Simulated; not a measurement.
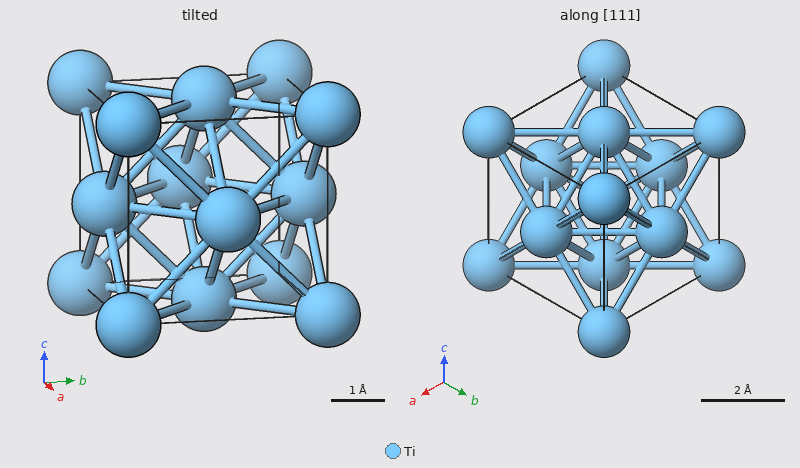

Drawn in the ball-and-stick manner and seen slightly off an axis and along [111]. One conventional unit cell is outlined, and atoms on its boundary appear in each equivalent place. Cell: a = 3.938 Å, b = 3.938 Å, c = 3.938 Å, α = 90.00°, β = 90.00°, γ = 90.00°.

Describe the crystal.

The element is titanium. The lattice is face-centred cubic and the space group Fm-3m (No. 225). In terms of structure types, this is face-centred cubic (Cu type). The cell holds four atoms. Around each Ti lie twelve Ti in a cuboctahedral arrangement at about 2.8 Å. The bonds build a three-dimensional framework.

It goes back to a structure as deposited in the Crystallography Open Database. The cell was then strained or its atoms displaced on purpose. It was the input of a calculation with the program.

At this level of theory the cell isn't at rest (compressed, at 7 GPa), so its distances can differ from those at equilibrium, the more so the softer the solid.

Run time: the LDA elastic-constant run behind this needed 50 s of wall time on one thread of Intel Xeon Platinum 8488C (Sapphire Rapids), with a peak memory of 0.57 GiB. The host was shared, so the time is rough. The program was a development build.
